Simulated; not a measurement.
**Gd (Fm-3m): seeking the equilibrium cell**

Aim: the volume at which the pressure of Gd (Fm-3m) vanishes.

Program: an electronic-structure code. Level of theory: DFT PBE+U (U_eff = 6 eV on Gd 4f), scalar-relativistic, plane waves, PAW. These are calculated values, not measurements.

7 further runs of the same task are left out: 1 that didn't finish, 6 set aside as unsound or not needed.

**1. The system as given**

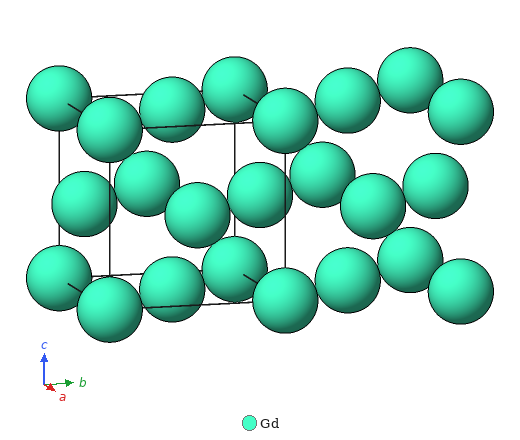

The starting structure, seen slightly off an axis (gadolinium teal). 1×2×1 cells are drawn. Atoms on the faces are drawn again on the opposite ones. The cell drawn here is the conventional one.

As a file:

```cif
data_structure
_symmetry_space_group_name_H-M 'Fm-3m'
_symmetry_Int_Tables_number 225
_cell_length_a 5.1716
_cell_length_b 5.1716
_cell_length_c 5.1716
_cell_angle_alpha 90.000
_cell_angle_beta 90.000
_cell_angle_gamma 90.000
_cell_volume 138.32
loop_
_atom_site_label
_atom_site_type_symbol
_atom_site_symmetry_multiplicity
_atom_site_Wyckoff_symbol
_atom_site_fract_x
_atom_site_fract_y
_atom_site_fract_z
_atom_site_occupancy
Gd1 Gd 4 a 0.00000 0.00000 0.00000 1
```

Starting moments: Gd 7.00 μB.

**2. First run, at the start cell**

Input file input.yaml:

```yaml
crystal:
  lattice:
    - [0.0, 2.5858190855, 2.5858190855]
    - [2.5858190855, 0.0, 2.5858190855]
    - [2.5858190855, 2.5858190855, 0.0]
  atoms:
    - { symbol: Gd, position: [0.0, 0.0, 0.0], spin: 7.0 }
basis:
  ecutwfc: 420
  ecutrho_ratio: 4
kpoints:
  mp_grid: { grid: [5, 5, 5] }
hamiltonian:
  xc: pbe
  hubbard: { sites: [{ species: Gd, l: f, u_eff: 6.0 }] }
scf:
  occupations: { method: gaussian, width: 0.05 }
output:
  forces: true
  stress: true
  eigenvalues: true
  populations: true
  hubbard: { sites: [{ species: Gd, l: f }] }
magnetization:
  spin_polarized: true
```

Command:

```console
$ dft run input.yaml --threads 4 --pin off --max-ram 10240MiB --backend cpu --events-out ev --progress --plain --runs-dir out
```

Standard output:

```text
Warning: RAYON_NUM_THREADS=4 ignored (pool sized by the plan → 4); use --threads N
Gd: projections on atomic orbitals take those of the free atom [Kr 4d10] 4f7 5s2 5p6 5d1 6s2, of charge +0.00 (hamiltonian.pseudopotentials.projection_atoms); the dataset's partial waves leave at most 2.5e-4 of an orbital's norm unspanned inside its sphere
Engine: dft, x86_64-unknown-linux-gnu
Pseudopotentials: kind: paw
Pseudopotential: Gd, paw, valence charge 18, recommended cutoff 420 eV (normal), Gd.paw
Functional definition: PBE
  parameter kappa = 0.804
  parameter beta = 0.06672455060314922
  exchange = pbe_x(kappa = kappa, mu = beta*pi^2/3)
  correlation = pbe_c(beta = beta)
Crystal: 1 atoms, lattice volume = 34.580 Å³
Basis set: ecut = 420 eV, 645 PW (Γ), exchange–correlation on 50×50×50 points (8 copies of the dense FFT grid, shifted against one another)
Bands: 17, of which v1, the nominal top of the filled ones, is band 9 counted from 1 (8 counted from 0)
Symmetry: 48 space group operations
Space group: Fm-3m (ITA 225), of the structure as read, at distance tolerance 3.3e-5 Å
Magnetic group: BNS 225.116 (UNI 1618), of the structure as read, at distance tolerance 3.3e-5 Å
k-points: 10 of 125
Non-local potential: Gd, projectors of the file, l = 0: 3, l = 1: 2, l = 2: 2, l = 3: 3
PAW form: soft (Blöchl's): semilocal exchange-correlation on the pseudo side does not see the compensation charge
PAW one-centre angular grid: Gd, 590 points (default); XC on 64 Gauss nodes
Initial density: superposition of atomic densities (chi_scale 0.1, normalization cell)
Starting moments: Σ|m| = 7 μB on 1 of 1 site
Initial wavefunctions: pseudopotential atomic-orbital guess
Functional: x = pbe(κ = 0.804, μ = 0.2195149727645171), c = pbe(β = 0.06672455060314922)
SCF iter   1: F=—  HF=-9330.904555 eV  |F-HF|=—  |Δ(HF+E_count)|=         —  Δρ=5.41e-2 (↑1.38e-2 ↓5.41e-2)  dr2=6.30e-1  dr2_m=3.42e-1  M=7.568 μB ∫|m|=7.568 μB  β_m=0.30  ethr=3.10e-3  ⟨swp⟩=5.3  Hψ=1419  notcnv=0
Mixer restart at iter 1: flushing history
preconditioner: auto → none  [insulator: Δε(μ)=0.203 eV  Ē_g=14.772 eV  σ=0.050 eV  W_gap=0.67  n_scr=14 (ndim 8)  ℏωp=25.3 eV  f_vac=0.000  D(μ)=4.87/eV (n_scr^D=64)  ε∞_Penn≈3.9]
SCF iter   2: F=—  HF=-9331.313414 eV  |F-HF|=—  |Δ(HF+E_count)|=   4.09e-1  Δρ=3.91e-2 (↑1.82e-2 ↓3.91e-2)  dr2=1.55e-1  dr2_m=2.51e-1  M=7.678 μB ∫|m|=7.678 μB  β_m=0.65  ethr=3.10e-3  ⟨swp⟩=3.2  Hψ=833  notcnv=0  defer=22
preconditioner: auto → Kerker (q_TF=auto, 2.447 Å⁻¹)  [metal: Δε(μ)=0.053 eV  Ē_g=14.835 eV  σ=0.050 eV  W_gap=0.48  n_scr=14 (ndim 8)  ℏωp=25.3 eV  f_vac=0.000  D(μ)=3.55/eV (n_scr^D=58)]
spin=Collinear: Kerker preconditioning applied to the charge; magnetization (m = ρ↑ − ρ↓) channel mixes plain (no charge-response kernel on spin).
SCF iter   3: F=—  HF=-9332.099044 eV  |F-HF|=—  |Δ(HF+E_count)|=   7.86e-1  Δρ=4.84e-3 (↑4.09e-3 ↓4.84e-3)  dr2=7.02e-3  dr2_m=2.17e-3  M=7.879 μB ∫|m|=7.879 μB  β_m=0.60  ethr=8.62e-4  ⟨swp⟩=3.0  Hψ=821  notcnv=0  defer=22
SCF iter   4: F=—  HF=-9332.103403 eV  |F-HF|=—  |Δ(HF+E_count)|=   4.36e-3  Δρ=2.83e-3 (↑2.83e-3 ↓1.74e-3)  dr2=6.14e-3  dr2_m=7.79e-4  M=7.904 μB ∫|m|=7.904 μB  β_m=0.71  ethr=3.90e-5  ⟨swp⟩=2.6  Hψ=813  notcnv=0  defer=22
SCF iter   5: F=—  HF=-9332.103787 eV  |F-HF|=—  |Δ(HF+E_count)|=   3.84e-4  Δρ=8.80e-4 (↑7.15e-4 ↓8.80e-4)  dr2=2.56e-4  dr2_m=1.39e-4  M=7.907 μB ∫|m|=7.907 μB  β_m=0.85  ethr=3.41e-5  ⟨swp⟩=2.0  Hψ=665  notcnv=0  defer=22
SCF iter   6: F=—  HF=-9332.104757 eV  |F-HF|=—  |Δ(HF+E_count)|=   9.71e-4  Δρ=2.32e-4 (↑1.65e-4 ↓2.32e-4)  dr2=2.89e-5  dr2_m=9.13e-6  M=7.918 μB ∫|m|=7.918 μB  β_m=0.90  ethr=1.42e-6  ⟨swp⟩=2.1  Hψ=576  notcnv=0  defer=22
SCF iter   7: F=—  HF=-9332.104825 eV  |F-HF|=—  |Δ(HF+E_count)|=   6.73e-5  Δρ=1.21e-4 (↑1.07e-4 ↓1.21e-4)  dr2=6.16e-7  dr2_m=3.96e-6  M=7.924 μB ∫|m|=7.924 μB  β_m=0.95  ethr=1.60e-7  ⟨swp⟩=2.2  Hψ=525  notcnv=0  defer=22
SCF iter   8: F=—  HF=-9332.104863 eV  |F-HF|=—  |Δ(HF+E_count)|=   3.81e-5  Δρ=9.04e-5 (↑6.56e-5 ↓9.04e-5)  dr2=6.78e-7  dr2_m=1.82e-6  M=7.932 μB ∫|m|=7.932 μB  β_m=0.98  ethr=3.42e-9  ⟨swp⟩=3.0  Hψ=568  notcnv=0  defer=22
SCF iter   9: F=—  HF=-9332.104901 eV  |F-HF|=—  |Δ(HF+E_count)|=   3.86e-5  Δρ=5.28e-5 (↑4.41e-5 ↓5.28e-5)  dr2=6.22e-7  dr2_m=6.24e-7  M=7.947 μB ∫|m|=7.947 μB  β_m=0.99  ethr=3.42e-9  ⟨swp⟩=3.5  Hψ=631  notcnv=0  defer=22
SCF iter  10: F=—  HF=-9332.104918 eV  |F-HF|=—  |Δ(HF+E_count)|=   1.67e-5  Δρ=2.98e-5 (↑2.06e-5 ↓2.98e-5)  dr2=1.63e-7  dr2_m=1.65e-7  M=7.972 μB ∫|m|=7.972 μB  β_m=0.99  ethr=3.42e-9  ⟨swp⟩=3.5  Hψ=705  notcnv=0  defer=22
SCF iter  11: F=—  HF=-9332.104920 eV  |F-HF|=—  |Δ(HF+E_count)|=   2.40e-6  Δρ=5.66e-6 (↑2.90e-6 ↓5.66e-6)  dr2=1.47e-8  dr2_m=2.69e-9  M=7.968 μB ∫|m|=7.968 μB  β_m=1.00  ethr=9.07e-10  ⟨swp⟩=3.1  Hψ=557  notcnv=0  defer=22
SCF iter  12: F=-9332.104920 eV  HF=-9332.104920 eV  |F-HF|=2.74e-9  |Δ(HF+E_count)|=   1.34e-8  Δρ=1.94e-6 (↑1.87e-6 ↓1.94e-6)  dr2=1.79e-10  dr2_m=1.10e-9  M=7.968 μB ∫|m|=7.968 μB  ethr=8.18e-11  ⟨swp⟩=6.2  Hψ=1393  notcnv=0
SCF 1 converged in 12 iterations: F = -9332.104920 eV  dr2 = 1.79e-10
SCF converged after 12 iterations
Magnetization: 7.9678 μB (12.9839 up, 5.0161 down)
Absolute magnetization: 7.9678 μB (∫|ρ↑−ρ↓|, with the PAW one-centre terms)
Spin contamination: 0.0052 ħ² per cell (⟨S²⟩ above its minimum at these occupations)
Per-site moments (μB) at R_I (Å): [(7.6067565206532235, 1.5084714234798837)]
Free energy (F): -9332.104920 eV
Harris-Foulkes:  -9332.104920 eV  (|F-HF|=2.74e-9)
Internal energy: -9332.102263 eV  (E = F + TS)
E sigma→0 (E₀):  -9332.103592 eV
Entropy (-TS):   -0.002658 eV (-2.658 meV/atom)
Fermi energy:    11.551392 eV
--- Per-component energies (eV) ---
  E_band       = -70.167096
  E_kinetic    = 403.794373
  E_local      = -2160.538202  (includes V_loc(G=0)·N_el)
  E_nonlocal   = 285.227922
  E_hartree    = 888.493701
  E_xc         = -233.597969
  E_vxc        = -253.297117  (∫ρ·V_xc dr)
  E_hubbard    = 0.019680  (on-site DFT+U / exact-exchange correction)
  E_vhub       = -20.962389  (the Hubbard potential's part of the band-sum identity)
  E_paw        = -6447.433089  (= ΣΔE_a)
  E_vpaw       = -101.378631  (= ΣTr[D̂ρ^β])
  E_aug_tail   = 0.000000  (compensation charges beyond the density's cutoff)
  E_ewald      = -2068.068680
  E_smearing   = -0.002658  (= −TS)
  E_closure    = 0.000000  (closes the sum)
  Σ components = -9332.104920   (vs F -9332.104920, Δ=0.00e0)
--- Forces (eV/Å), atoms counted from 1 ---
  atom   1  Gd     0.00000000    -0.00000000    -0.00000000
  max |Σ_I F_I| component: 1.95e-32 eV/Å
--- Stress (GPa, compression-positive) ---
       -0.322790       0.000000       0.000000
        0.000000      -0.322790       0.000000
        0.000000       0.000000      -0.322790
  P = ⅓ Tr σ = -0.3228 GPa (-3.228 kbar)
--- Band table (eV; the first three rows and the last of 20) ---
  k-point 0 ↑: bands = ["-33.9671", "-11.0255", "-11.0255", "-11.0255", "3.2544", "3.3292", "3.3292", "3.3292", "3.4198", "3.4198", "3.4198", "6.5595", "12.7891", "12.7891", "12.7891", "14.9582", "14.9582"]
  k-point 1 ↑: bands = ["-33.9499", "-11.2381", "-11.0533", "-11.0533", "3.2812", "3.3252", "3.3486", "3.3486", "3.3883", "3.3883", "3.4211", "7.4997", "12.0507", "13.1015", "13.1015", "14.7810", "14.7810"]
  k-point 2 ↑: bands = ["-33.9219", "-11.5638", "-11.0979", "-11.0979", "3.2851", "3.3278", "3.3278", "3.3597", "3.3933", "3.3933", "3.4231", "8.9398", "11.9794", "12.7770", "12.7770", "16.0788", "16.0788"]
  k-point 9 ↓: bands = ["-30.6306", "-9.0385", "-8.8717", "-8.7122", "11.3619", "12.3607", "12.6649", "14.4549", "14.6380", "14.6452", "14.7734", "14.7850", "14.8048", "14.8329", "15.7645", "17.6056", "19.0566"]
Occupation matrices written to <dir>
--- Löwdin populations: 1 site ---
  site symbol       q [e]    m [muB]
     0     Gd     17.9530     7.9404
  spilling = 0.002613 (of n_electrons = 18.000000)
--- Occupation matrices: 1 shell (run DFT+U table (all-electron-ortho-atomic); ε = 2.30e-4) ---
  Gd0 f_4F: site group Oh (m-3m)
  Gd0 f_4F up     Tr n = 6.9970  λ = 0.999 0.999 0.999 1.000 1.000 1.000 1.000  [7× z3 0.14 (T1u 0.43) T1u(0.43)]
  Gd0 f_4F dn     Tr n = 0.0036  λ = 0.000 0.000 0.000 0.000 0.001 0.001 0.001  [xyz 1.00 (A2u 1.00) A2u(1.00) | 3× z(x2-y2) 0.33 (T2u 1.00) T2u(1.00) | 3× z3 0.33 (T1u 1.00) T1u(1.00)]
  Tr n, λ and their labels are of the run-group-symmetrised matrices; stabiliser: 48 of 96 elements of G0×{1,Θ} (closed), max defect 3.9e-15 at τ = 4.9e-5
```

Run time: 1.6 s. Hardware: 4 threads of Intel Xeon Platinum 8259CL at 2.50GHz (Skylake/Cascade Lake), shared host; peak memory 0.41 GiB.

In short: volume 34.580 Å³/atom, pressure -0.32 GPa, no gap, moments in the atoms' spheres Gd 7.61 μB.

**3. The same volume, run 2**

input.yaml, as its differences from that of step 2:

```diff
@@ -11,3 +11,3 @@
 kpoints:
-  mp_grid: { grid: [5, 5, 5] }
+  mp_grid: { grid: [16, 16, 16] }
 hamiltonian:
@@ -17,2 +17,3 @@
   occupations: { method: gaussian, width: 0.05 }
+  lower_state_search: "off"
 output:
@@ -25 +26,7 @@
   spin_polarized: true
+checkpoint:
+  read: start.run
+  write: ck
+  compress: false
+  write_wavefunctions: false
+  write_every: 100000
```

start.run holds the state that an earlier run reached from these same starting moments.

Command:

```console
$ dft run input.yaml --threads 4 --pin off --max-ram 10240MiB --backend cpu --events-out ev --progress --plain --runs-dir out
```

Standard output:

```text
Warning: RAYON_NUM_THREADS=4 ignored (pool sized by the plan → 4); use --threads N
Gd: projections on atomic orbitals take those of the free atom [Kr 4d10] 4f7 5s2 5p6 5d1 6s2, of charge +0.00 (hamiltonian.pseudopotentials.projection_atoms); the dataset's partial waves leave at most 2.5e-4 of an orbital's norm unspanned inside its sphere
Engine: dft, x86_64-unknown-linux-gnu
Pseudopotentials: kind: paw
Pseudopotential: Gd, paw, valence charge 18, recommended cutoff 420 eV (normal), Gd.paw
Functional definition: PBE
  parameter kappa = 0.804
  parameter beta = 0.06672455060314922
  exchange = pbe_x(kappa = kappa, mu = beta*pi^2/3)
  correlation = pbe_c(beta = beta)
Crystal: 1 atoms, lattice volume = 34.580 Å³
Basis set: ecut = 420 eV, 645 PW (Γ), exchange–correlation on 50×50×50 points (8 copies of the dense FFT grid, shifted against one another)
Bands: 17, of which v1, the nominal top of the filled ones, is band 9 counted from 1 (8 counted from 0)
Symmetry: 48 space group operations
Space group: Fm-3m (ITA 225), of the structure as read, at distance tolerance 3.3e-5 Å
Magnetic group: BNS 225.116 (UNI 1618), of the structure as read, at distance tolerance 3.3e-5 Å
k-points: 145 of 4096
Non-local potential: Gd, projectors of the file, l = 0: 3, l = 1: 2, l = 2: 2, l = 3: 3
PAW form: soft (Blöchl's): semilocal exchange-correlation on the pseudo side does not see the compensation charge
PAW one-centre angular grid: Gd, 590 points (default); XC on 64 Gauss nodes
Initial density: read from a saved state, or passed on in memory by an earlier SCF of this step, an earlier step, the calling program or the single point that the run made first
Stability of the state it starts from, as read at its close in the collinear treatment: not read negative (Ritz values of 1 − χ₀K, real part plus size of imaginary part, from 0.099 to 0.23, by its mixing steps under the symmetry group of the SCF that read it); its run was given moments
Starting moments: Σ|m| = 7 μB on 1 of 1 site; this step starts from the density that it was given
Initial wavefunctions: pseudopotential atomic-orbital guess
Functional: x = pbe(κ = 0.804, μ = 0.2195149727645171), c = pbe(β = 0.06672455060314922)
iter 1 solved again at ethr=2.53e-6 eV; its pass at ethr=3.10e-3 eV (dr2=4.55e-4 eV) is discarded
SCF iter   1: F=—  HF=-9332.084215 eV  |F-HF|=—  |Δ(HF+E_count)|=         —  Δρ=1.01e-3 (↑1.01e-3 ↓9.63e-4)  dr2=4.77e-4  dr2_m=1.84e-4  M=7.918 μB ∫|m|=7.918 μB  β_m=0.30  ethr=2.53e-6  ⟨swp⟩=2.2  Hψ=32030  notcnv=0
preconditioner: auto → Kerker (q_TF=auto, 2.447 Å⁻¹)  [metal: Δε(μ)=0.005 eV  Ē_g=15.239 eV  σ=0.050 eV  W_gap=0.06  n_scr=14 (ndim 8)  ℏωp=25.3 eV  f_vac=0.000  D(μ)=1.86/eV (n_scr^D=14)]
spin=Collinear: Kerker preconditioning applied to the charge; magnetization (m = ρ↑ − ρ↓) channel mixes plain (no charge-response kernel on spin).
SCF iter   2: F=—  HF=-9332.084492 eV  |F-HF|=—  |Δ(HF+E_count)|=   2.77e-4  Δρ=8.58e-4 (↑8.19e-4 ↓8.58e-4)  dr2=3.35e-4  dr2_m=1.42e-4  M=7.909 μB ∫|m|=7.909 μB  β_m=0.43  ethr=2.53e-6  ⟨swp⟩=1.0  Hψ=4930  notcnv=0
SCF iter   3: F=—  HF=-9332.085364 eV  |F-HF|=—  |Δ(HF+E_count)|=   8.71e-4  Δρ=5.60e-4 (↑4.00e-4 ↓5.60e-4)  dr2=7.29e-5  dr2_m=6.35e-5  M=7.872 μB ∫|m|=7.872 μB  β_m=0.43  ethr=1.86e-6  ⟨swp⟩=2.5  Hψ=5865  notcnv=0
SCF iter   4: F=—  HF=-9332.086105 eV  |F-HF|=—  |Δ(HF+E_count)|=   7.41e-4  Δρ=2.90e-4 (↑2.55e-4 ↓2.90e-4)  dr2=1.09e-5  dr2_m=2.16e-5  M=7.832 μB ∫|m|=7.832 μB  β_m=0.75  ethr=4.05e-7  ⟨swp⟩=2.7  Hψ=7629  notcnv=0
SCF iter   5: F=—  HF=-9332.086443 eV  |F-HF|=—  |Δ(HF+E_count)|=   3.38e-4  Δρ=6.36e-5 (↑6.36e-5 ↓6.17e-5)  dr2=6.04e-7  dr2_m=9.89e-7  M=7.798 μB ∫|m|=7.798 μB  β_m=0.68  ethr=6.04e-8  ⟨swp⟩=3.7  Hψ=8767  notcnv=0
SCF iter   6: F=—  HF=-9332.086445 eV  |F-HF|=—  |Δ(HF+E_count)|=   2.40e-6  Δρ=3.06e-5 (↑2.32e-5 ↓3.06e-5)  dr2=8.46e-8  dr2_m=2.16e-7  M=7.799 μB ∫|m|=7.799 μB  β_m=0.84  ethr=5.56e-10  ⟨swp⟩=5.2  Hψ=27095  notcnv=0
SCF iter   7: F=-9332.086447 eV  HF=-9332.086447 eV  |F-HF|=2.56e-7  |Δ(HF+E_count)|=   1.35e-6  Δρ=1.63e-5 (↑8.51e-6 ↓1.63e-5)  dr2=4.40e-8  dr2_m=4.66e-8  M=7.799 μB ∫|m|=7.799 μB  ethr=4.70e-10  ⟨swp⟩=6.1  Hψ=21153  notcnv=0
SCF 1 converged in 7 iterations: F = -9332.086447 eV  dr2 = 4.40e-8
SCF converged after 7 iterations
Magnetization: 7.7995 μB (12.8997 up, 5.1003 down)
Absolute magnetization: 7.7995 μB (∫|ρ↑−ρ↓|)
Spin contamination: 0.0048 ħ² per cell (⟨S²⟩ above its minimum at these occupations)
Per-site moments (μB) at R_I (Å): [(7.4995269161764595, 1.5084714234798837)]
Free energy (F): -9332.086447 eV
Harris-Foulkes:  -9332.086447 eV  (|F-HF|=2.56e-7)
Internal energy: -9332.084485 eV  (E = F + TS)
E sigma→0 (E₀):  -9332.085466 eV
Entropy (-TS):   -0.001962 eV (-1.962 meV/atom)
Fermi energy:    11.756730 eV
--- Per-component energies (eV) ---
  E_band       = -69.911464
  E_kinetic    = 403.596293
  E_local      = -2160.708477  (includes V_loc(G=0)·N_el)
  E_nonlocal   = 285.323302
  E_hartree    = 888.634180
  E_xc         = -233.472095
  E_vxc        = -253.135687  (∫ρ·V_xc dr)
  E_hubbard    = 0.021576  (on-site DFT+U / exact-exchange correction)
  E_vhub       = -20.960024  (the Hubbard potential's part of the band-sum identity)
  E_paw        = -6447.410584  (= ΣΔE_a)
  E_vpaw       = -101.293863  (= ΣTr[D̂ρ^β])
  E_aug_tail   = 0.000000  (compensation charges beyond the density's cutoff)
  E_ewald      = -2068.068680
  E_smearing   = -0.001962  (= −TS)
  E_closure    = 0.000000  (closes the sum)
  Σ components = -9332.086447   (vs F -9332.086447, Δ=0.00e0)
--- Forces (eV/Å), atoms counted from 1 ---
  atom   1  Gd     0.00000000    -0.00000000    -0.00000000
  max |Σ_I F_I| component: 3.94e-31 eV/Å
--- Stress (GPa, compression-positive) ---
       -0.927114       0.000000      -0.000000
        0.000000      -0.927114       0.000000
       -0.000000       0.000000      -0.927114
  P = ⅓ Tr σ = -0.9271 GPa (-9.271 kbar)
--- Band table (eV; the first three rows and the last of 290) ---
  k-point 0 ↑: bands = ["-33.9402", "-10.9942", "-10.9942", "-10.9942", "3.2787", "3.3459", "3.3459", "3.3459", "3.4388", "3.4388", "3.4388", "6.6175", "12.8490", "12.8490", "12.8490", "14.9922", "14.9922"]
  k-point 1 ↑: bands = ["-33.9383", "-11.0180", "-10.9972", "-10.9972", "3.2820", "3.3450", "3.3483", "3.3483", "3.4351", "3.4351", "3.4390", "6.7179", "12.7471", "12.9000", "12.9000", "14.9403", "14.9403"]
  k-point 2 ↑: bands = ["-33.9329", "-11.0851", "-11.0059", "-11.0059", "3.2911", "3.3430", "3.3547", "3.3547", "3.4248", "3.4248", "3.4394", "7.0086", "12.4884", "13.0278", "13.0278", "14.8318", "14.8318"]
  k-point 144 ↓: bands = ["-30.6316", "-8.9822", "-8.9822", "-8.7813", "11.3644", "12.6300", "12.6300", "14.0920", "14.6617", "14.6617", "14.7968", "14.8052", "14.8123", "14.8123", "15.5077", "18.5164", "20.1496"]
Occupation matrices written to <dir>
--- Löwdin populations: 1 site ---
  site symbol       q [e]    m [muB]
     0     Gd     17.9554     7.7763
  spilling = 0.002477 (of n_electrons = 18.000000)
--- Occupation matrices: 1 shell (run DFT+U table (all-electron-ortho-atomic); ε = 9.19e-5) ---
  Gd0 f_4F: site group Oh (m-3m)
  Gd0 f_4F up     Tr n = 6.9969  λ = 0.999 0.999 0.999 1.000 1.000 1.000 1.000  [3× z(x2-y2) 0.33 (T2u 1.00) T2u(1.00) | 4× z3 0.25 (T1u 0.75) T1u(0.75)]
  Gd0 f_4F dn     Tr n = 0.0041  λ = 0.000 0.000 0.000 0.000 0.001 0.001 0.001  [xyz 1.00 (A2u 1.00) A2u(1.00) | 3× z(x2-y2) 0.33 (T2u 1.00) T2u(1.00) | 3× z3 0.33 (T1u 1.00) T1u(1.00)]
  Tr n, λ and their labels are of the run-group-symmetrised matrices; stabiliser: 48 of 96 elements of G0×{1,Θ} (closed), max defect 4.0e-15 at τ = 1.9e-5
```

It took 3.9 s on 4 threads of Intel Xeon Platinum 8259CL at 2.50GHz (Skylake/Cascade Lake), shared host; peak memory 0.53 GiB.

Read off: volume 34.580 Å³/atom, pressure -0.93 GPa, metallic, moments in the atoms' spheres Gd 7.50 μB.

[end of part 1 of 3]
